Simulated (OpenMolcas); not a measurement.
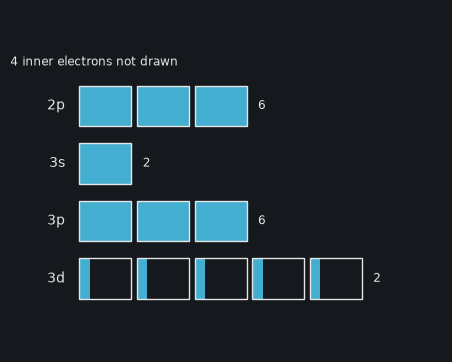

Fig. 1: The outer shells of the leading configuration of the lowest level: a box for each of the 2l + 1 orbitals, shaded by the share of the shell that is filled, with the electron count at the right.

Multiconfigurational calculation, with input and output: Cr⁴⁺

Cr⁴⁺, among 6 point charges of −2 e at 1.77 Å, tetragonal octahedron (D4h), axial distortion 1.09, whose field is part of the energies. Computed at this level: state-averaged CASSCF, active space 2 electrons in the shell 3d, basis ANO-RCC-VDZP, DKH2 scalar Hamiltonian, spin-orbit coupling by RASSI with atomic mean-field integrals (OpenMolcas).

## Input
```
&GATEWAY
Coord
1

Cr 0.0 0.0 0.0
Basis=ANO-RCC-VDZP
Group=XYZ
NoMove
AngMom=0.0 0.0 0.0
AMFI
XField
3 Angstrom 0
1.770000 0.000000 0.000000 -2.000000
0.000000 1.770000 0.000000 -2.000000
0.000000 0.000000 1.929300 -2.000000
&SEWARD
&RASSCF
FileOrb=start.orb
Symmetry=1
Spin=3
nActEl=2 0 0
Inactive=3 6
Ras2=5 0
CIRoot=10 10 1
SDav=10
CIMx=300
Iter=120 100
PrWF=0.3
OrbListing=Nothing
MaxOrb=0
>>> COPY $Project.JobIph JOB001
&RASSCF
FileOrb=start.orb
Symmetry=1
Spin=1
nActEl=2 0 0
Inactive=3 6
Ras2=5 0
CIRoot=15 15 1
SDav=15
CIMx=300
Iter=120 100
PrWF=0.3
OrbListing=Nothing
MaxOrb=0
>>> COPY $Project.JobIph JOB002
&RASSI
NrOfJobIphs=2 10 15
1 2 3 4 5 6 7 8 9 10
1 2 3 4 5 6 7 8 9 10 11 12 13 14 15
IphNames
JOB001
JOB002
EJob
SpinOrbit
DIPRint=1.0
SOCoupling=1000.0
Subsets=2
Property=9
'ANGMOM' 1 'ANGMOM' 2 'ANGMOM' 3 'MLTPL  1' 1 'MLTPL  1' 2 'MLTPL  1' 3
'AMFI' 1 'AMFI' 2 'AMFI' 3
SOProperty=3
'ANGMOM' 1 'ANGMOM' 2 'ANGMOM' 3
```

The file start.orb holds starting orbitals from an earlier step. A driver script formed the levels outside the program, from RASSI's spin-orbit matrix and the active-space energies, averaged over the components of each term or state.

Launched with:
```bash
OMP_NUM_THREADS=1 MOLCAS_MEM=1689 MOLCAS_PROJECT=a pymolcas a.inp > a.log  # once for each step of the input, in one work folder
```

## Log (extracts)
```
--- SEWARD ---
Basis set label: CR.ANO-RCC...5S4P2D1F.

      Electronic valence basis set:
      ------------------
      Associated Effective Charge  24.000000 au
      Associated Actual Charge     24.000000 au
      Nuclear Model: Point charge

      Shell  nPrim  nBasis  Cartesian Spherical Contaminant
         s      21       5        X
         p      15       4        X
         d      10       2                 X
         f       6       1                 X
                  Relativistic Douglas-Kroll-Hess integrals:
                    - DKH order of Hamiltonian: 2
                    - DKH order of Properties : 0
                  Atomic mean-field integrals
--- RASSCF ---
Wave function specifications:
      -----------------------------

      Number of closed shell electrons          18
      Number of electrons in active shells       2
      Max number of holes in RAS1 space          0
      Max nr of electrons in RAS3 space          0
      Number of inactive orbitals                9
      Number of active orbitals                  5
      Number of secondary orbitals              20
      Spin quantum number                      1.0
      State symmetry                             1
Orbital specifications:
      -----------------------

      Symmetry species                           1   2
                                                ag  au
      Frozen orbitals                            0   0
      Inactive orbitals                          3   6
      Active orbitals                            5   0
      RAS1 orbitals                              0   0
      RAS2 orbitals                              5   0
      RAS3 orbitals                              0   0
      Secondary orbitals                         7  13
      Deleted orbitals                           0   0
      Number of basis functions                 15  19
      Number of CSFs                            10
      Number of root(s) required                10
      Iter CI   SX   CI       RASSCF       Energy    max ROT     max BLB   max BLB  Level Ln srch  Step   QN
          iter iter root      energy       change     param      element    value   shift minimum  type update
 Nr of preliminary CI iterations:   1
      Total energies have been shifted. Add                -1000.00 au
        1   1    7    0   -59.49715424    0.00E+00  -3.07E-01*   4  10 2 -6.03E-01*  0.00   0.00    SX    NO
        2   1    7    0   -59.91773738   -4.21E-01*  3.48E-02    6  12 2  1.81E-01*  0.25   0.00    SX    NO
        3   1    6    0   -59.93016669   -1.24E-02*  1.82E-02    4  10 2 -1.98E-02*  0.18   0.00    SX    NO
        4   1    6    0   -59.93086212   -6.95E-04*  4.41E-03    6  12 2  1.01E-02*  0.20   0.00    SX    NO
        5   1    5    0   -59.93092290   -6.08E-05* -1.11E-03    4  10 2 -2.50E-03*  0.20   0.77    QN   YES
        6   1    4    0   -59.93092899   -6.09E-06* -2.55E-04    6   9 1 -4.85E-05   0.20   1.00    QN   YES
        7   1    4    0   -59.93092900   -9.39E-09  -8.54E-05    6   9 1  2.46E-05   0.20   0.69    QN   YES
      Convergence after  7 iterations
        8   1    4    0   -59.93092900   -2.73E-09  -8.54E-05    6  12 2  3.37E-06   0.20   0.69    QN   YES
      Natural orbitals and occupation numbers for root  1
      sym 1:  -0.000000   0.907634   0.092366   0.907634   0.092366
      Natural orbitals and occupation numbers for root  2
      sym 1:   0.827021   0.172979   0.172979   0.827021  -0.000000
      Natural orbitals and occupation numbers for root  3
      sym 1:   0.827021   0.827021   0.172979   0.172979  -0.000000
::    RASSCF root number  1 Total energy:  -1059.97566976
::    RASSCF root number  2 Total energy:  -1059.97065409
::    RASSCF root number  3 Total energy:  -1059.97065409
::    RASSCF root number  4 Total energy:  -1059.95488476
::    RASSCF root number  5 Total energy:  -1059.95128233
::    RASSCF root number  6 Total energy:  -1059.95128233
::    RASSCF root number  7 Total energy:  -1059.92891801
::    RASSCF root number  8 Total energy:  -1059.87481709
::    RASSCF root number  9 Total energy:  -1059.87481709
::    RASSCF root number 10 Total energy:  -1059.85631046
--- RASSCF ---
Wave function specifications:
      -----------------------------

      Number of closed shell electrons          18
      Number of electrons in active shells       2
      Max number of holes in RAS1 space          0
      Max nr of electrons in RAS3 space          0
      Number of inactive orbitals                9
      Number of active orbitals                  5
      Number of secondary orbitals              20
      Spin quantum number                      0.0
      State symmetry                             1
Orbital specifications:
      -----------------------

      Symmetry species                           1   2
                                                ag  au
      Frozen orbitals                            0   0
      Inactive orbitals                          3   6
      Active orbitals                            5   0
      RAS1 orbitals                              0   0
      RAS2 orbitals                              5   0
      RAS3 orbitals                              0   0
      Secondary orbitals                         7  13
      Deleted orbitals                           0   0
      Number of basis functions                 15  19
      Number of CSFs                            15
      Number of root(s) required                15
      Iter CI   SX   CI       RASSCF       Energy    max ROT     max BLB   max BLB  Level Ln srch  Step   QN
          iter iter root      energy       change     param      element    value   shift minimum  type update
 Nr of preliminary CI iterations:   1
      Total energies have been shifted. Add                -1000.00 au
        1   1    5    0   -59.84620889    0.00E+00   1.40E-02    7  14 1 -6.99E-03*  0.19   0.00    SX    NO
        2   1    6    0   -59.84682727   -6.18E-04*  1.85E-03    4  12 2 -8.11E-03*  0.18   0.00    SX    NO
        3   1    5    0   -59.84685807   -3.08E-05*  8.78E-04    4  12 2  1.48E-03*  0.18   0.00    SX    NO
        4   1    5    0   -59.84686055   -2.48E-06* -2.25E-04    4  12 2 -5.74E-04*  0.18   0.00    SX    NO
        5   1    4    0   -59.84686078   -2.25E-07*  5.70E-05    4  12 2  1.61E-04*  0.18   0.77    QN   YES
        6   1    3    0   -59.84686080   -2.34E-08* -3.36E-06    3  10 1 -2.28E-06   0.18   1.00    QN   YES
        7   1    3    0   -59.84686080   -1.00E-11  -9.19E-07    3  10 1 -5.63E-07   0.18   0.88    QN   YES
      Convergence after  7 iterations
        8   1    3    0   -59.84686080   -2.27E-13  -9.19E-07    4  12 2  1.79E-08   0.18   0.88    QN   YES
      Natural orbitals and occupation numbers for root  1
      sym 1:   0.237805  -0.000000   0.237805   0.762195   0.762195
      Natural orbitals and occupation numbers for root  2
      sym 1:  -0.000000   0.100446   0.100446   0.899554   0.899554
      Natural orbitals and occupation numbers for root  3
      sym 1:   0.724291   0.275709  -0.000000   0.724291   0.275709
::    RASSCF root number  1 Total energy:  -1059.89875374
::    RASSCF root number  2 Total energy:  -1059.89449630
::    RASSCF root number  3 Total energy:  -1059.89204741
::    RASSCF root number  4 Total energy:  -1059.89204741
::    RASSCF root number  5 Total energy:  -1059.88475689
::    RASSCF root number  6 Total energy:  -1059.85439446
::    RASSCF root number  7 Total energy:  -1059.85439446
::    RASSCF root number  8 Total energy:  -1059.85353017
::    RASSCF root number  9 Total energy:  -1059.84891907
::    RASSCF root number 10 Total energy:  -1059.84095838
::    RASSCF root number 11 Total energy:  -1059.84095838
::    RASSCF root number 12 Total energy:  -1059.82981470
::    RASSCF root number 13 Total energy:  -1059.82399914
::    RASSCF root number 14 Total energy:  -1059.81968489
::    RASSCF root number 15 Total energy:  -1059.67415663
--- RASSI ---
SPIN-FREE ENERGIES:
  (Shifted by EMIN (a.u.) =      -1059.9756697644)

 SF State       Relative EMIN(au)   Rel lowest level(eV)    D:o, cm**(-1)      L_eff

     1             0.0000000000        0.0000000000              0.0000         3.0
     2             0.0050156704        0.1364833455           1100.8124         3.0
     3             0.0050156704        0.1364833455           1100.8124         3.0
     4             0.0207850075        0.5655888683           4561.7819         3.0
     5             0.0243874344        0.6636158964           5352.4232         3.0
     6             0.0243874344        0.6636158964           5352.4232         3.0
     7             0.0467517535        1.2721800208          10260.8239         3.0
    11             0.0769160264        2.0929917026          16881.1165         2.3
    12             0.0811734619        2.2088424257          17815.5156         2.6
    13             0.0836223535        2.2754801598          18352.9852         2.2
    14             0.0836223535        2.2754801598          18352.9852         2.2
    15             0.0909128709        2.4738652448          19953.0688         2.5
     8             0.1008526728        2.7443410338          22134.6032         1.0
     9             0.1008526728        2.7443410338          22134.6032         1.0
    10             0.1193593062        3.2479321822          26196.3397         1.1
    16             0.1212753018        3.3000690787          26616.8522         4.0
    17             0.1212753018        3.3000690787          26616.8522         4.0
    18             0.1221395963        3.3235877310          26806.5429         3.8
    19             0.1267506949        3.4490621151          27818.5620         3.9
    20             0.1347113845        3.6656835143          29565.7314         3.9
    21             0.1347113845        3.6656835143          29565.7314         3.9
    22             0.1458550659        3.9689185338          32011.4868         3.6
    23             0.1516706219        4.1271678745          33287.8538         4.0
    24             0.1559848780        4.2445647649          34234.7236         3.8
    25             0.3015131324        8.2045903032          66174.4836         0.4
     Dipole printing threshold changed to   1.00000000E+00
Eigenvalues of complex Hamiltonian:
   -----------------------------------
  (Shifted by EMIN (a.u.) =      -1059.9756697644)

 SO State       Relative EMIN(au)   Rel lowest level(eV)    D:o, cm**(-1)     J-value

     1            -0.0007989214        0.0000000000              0.0000         2.7
     2            -0.0004340273        0.0099292738             80.0850         2.8
     3            -0.0004340273        0.0099292738             80.0850         2.8
     4             0.0039075517        0.1280696583           1032.9515         2.1
     5             0.0042095508        0.1362874728           1099.2326         2.3
     6             0.0051847624        0.1628243327           1313.2668         2.7
     7             0.0051847624        0.1628243327           1313.2668         2.7
     8             0.0055536056        0.1728610659           1394.2185         2.5
     9             0.0061845119        0.1900289005           1532.6864         3.0
    10             0.0207908427        0.5874874106           4738.4055         2.6
    11             0.0207908427        0.5874874106           4738.4055         2.6
    12             0.0209897068        0.5928987799           4782.0512         2.8
    13             0.0233811412        0.6579730228           5306.9103         2.3
    14             0.0237143101        0.6670390118           5380.0325         2.5
    15             0.0243515426        0.6843789900           5519.8888         2.5
    16             0.0243515426        0.6843789900           5519.8888         2.5
    17             0.0253280414        0.7109508767           5734.2055         2.2
    18             0.0254202220        0.7134592383           5754.4368         2.3
    19             0.0469102710        1.2982332626          10470.9574         2.6
    20             0.0469102710        1.2982332626          10470.9574         2.6
    21             0.0469187123        1.2984629610          10472.8101         2.9
    22             0.0768959411        2.1141849135          17052.0513         1.5
    23             0.0810232896        2.2264957874          17957.8996         1.9
    24             0.0835214642        2.2944745831          18506.1856         1.9
    25             0.0835214642        2.2944745831          18506.1856         1.9
    26             0.0906802409        2.4892748197          20077.3554         2.2
    27             0.1001104270        2.7458832560          22147.0420         1.0
    28             0.1001568703        2.7471470427          22157.2352         0.9
    29             0.1009484993        2.7686883644          22330.9777         1.3
    30             0.1009484993        2.7686883644          22330.9777         1.3
    31             0.1017049651        2.7892728473          22497.0027         1.0
    32             0.1017674236        2.7909724301          22510.7108         1.0
    33             0.1194347142        3.2717238993          26388.2329         1.4
    34             0.1194347142        3.2717238993          26388.2329         1.4
    35             0.1194686795        3.2726481412          26395.6874         1.7
    36             0.1213032458        3.3225692334          26798.3281         3.7
    37             0.1213032458        3.3225692334          26798.3281         3.7
    38             0.1221990448        3.3469451664          26994.9333         3.3
    39             0.1268174284        3.4726177872          28008.5513         3.8
    40             0.1347495697        3.6884623459          29749.4551         3.1
    41             0.1347495697        3.6884623459          29749.4551         3.1
Weights of the five most important spin-orbit-free states for each spin-orbit state.

 SO State  Total energy (au)           Spin-free states, spin, and weights
 -------------------------------------------------------------------------------------------------------
    1        -0.000799       1 1.0  0.9016    3 1.0  0.0454    2 1.0  0.0454    6 1.0  0.0036    5 1.0  0.0036
    2        -0.000434       1 1.0  0.9360    3 1.0  0.0596    6 1.0  0.0023    2 1.0  0.0011    4 1.0  0.0004
    3        -0.000434       1 1.0  0.9360    2 1.0  0.0596    5 1.0  0.0023    3 1.0  0.0011    4 1.0  0.0004
    4         0.003908       2 1.0  0.4888    3 1.0  0.4888    4 1.0  0.0160    5 1.0  0.0029    6 1.0  0.0029
    5         0.004210       3 1.0  0.4967    2 1.0  0.4967    5 1.0  0.0032    6 1.0  0.0032   11 0.0  0.0002
    6         0.005185       3 1.0  0.9295    1 1.0  0.0609    4 1.0  0.0091    6 1.0  0.0002   13 0.0  0.0001
    7         0.005185       2 1.0  0.9295    1 1.0  0.0609    4 1.0  0.0091    5 1.0  0.0002   14 0.0  0.0001
    8         0.005554       3 1.0  0.4970    2 1.0  0.4970    5 1.0  0.0030    6 1.0  0.0030   23 0.0  0.0000
    9         0.006185       3 1.0  0.4519    2 1.0  0.4519    1 1.0  0.0937    5 1.0  0.0011    6 1.0  0.0011
   10         0.020791       4 1.0  0.9807    2 1.0  0.0048    3 1.0  0.0048    7 1.0  0.0040    5 1.0  0.0026
   11         0.020791       4 1.0  0.9807    3 1.0  0.0048    2 1.0  0.0048    7 1.0  0.0040    6 1.0  0.0026
   12         0.020990       4 1.0  0.9663    6 1.0  0.0102    5 1.0  0.0102    2 1.0  0.0066    3 1.0  0.0066
```

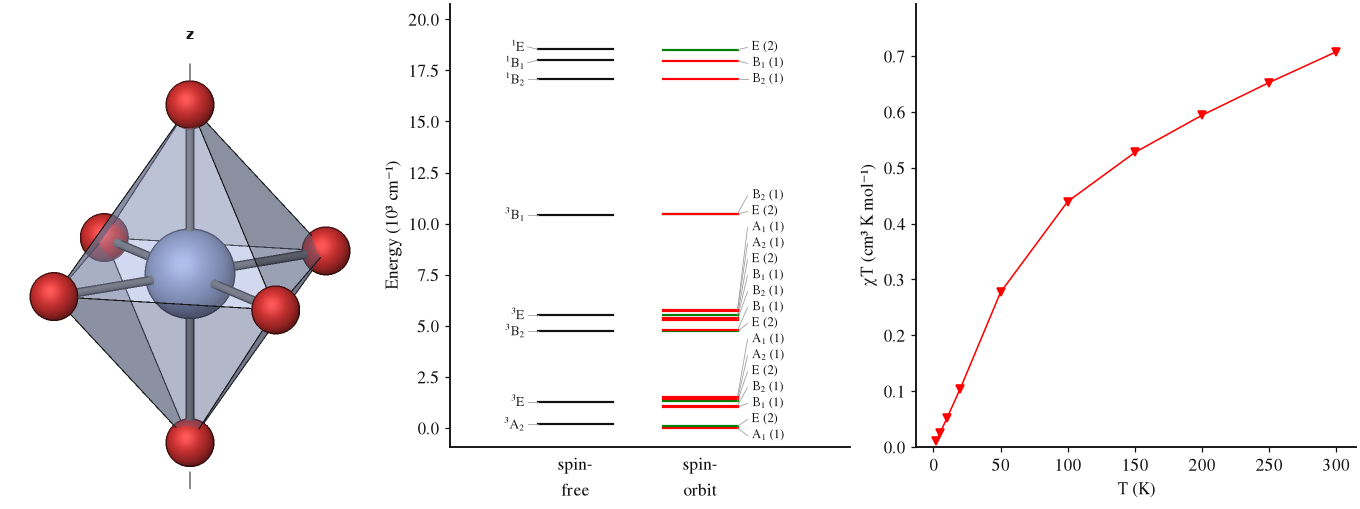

Fig. 2: Cr⁴⁺ (3d²) among 6 point charges of −2 e at 1.77 Å, arranged as: tetragonal octahedron (D4h), axial distortion 1.09, with its levels and susceptibility. Labels give the representation in O, Td, D4 or D3 as the site allows (double group for half-integer spin) where it could be assigned and, in brackets, the degeneracy; spin-free states, where drawn, share the zero of the spin-orbit levels. Powder susceptibility by Van Vleck's formula. The ground level is A₁, non-degenerate, 100 % from states of spin multiplicity 3. The next level lies at 80 cm⁻¹ (E). The lowest spin-free state is ³A₂, from the free-ion F term; of the same spin there follow at 1,100 cm⁻¹ (³E), 4,560 cm⁻¹ (³B₂) and 5,350 cm⁻¹ (³E) above it. χT is 0.0103 cm³ K mol⁻¹ at 2 K and 0.708 at 300 K, an effective moment of 2.38 μB.

## Summary

- outcome: converged
- energy of the lowest spin-free term: −1059.97567 hartree
- energy of the lowest spin-orbit level: −1059.97647 hartree
- largest spread among components of a term: 0.0 cm⁻¹
- hardware: 1 thread of Arm Neoverse V1, 112 GiB of memory available, shared host
- wall time: 4.9 s

## Notes

Without dynamic correlation the splittings between terms come out too large, often by 20 to 50 %. Caveats: point charges lack covalency, field too small at true ligand charges.
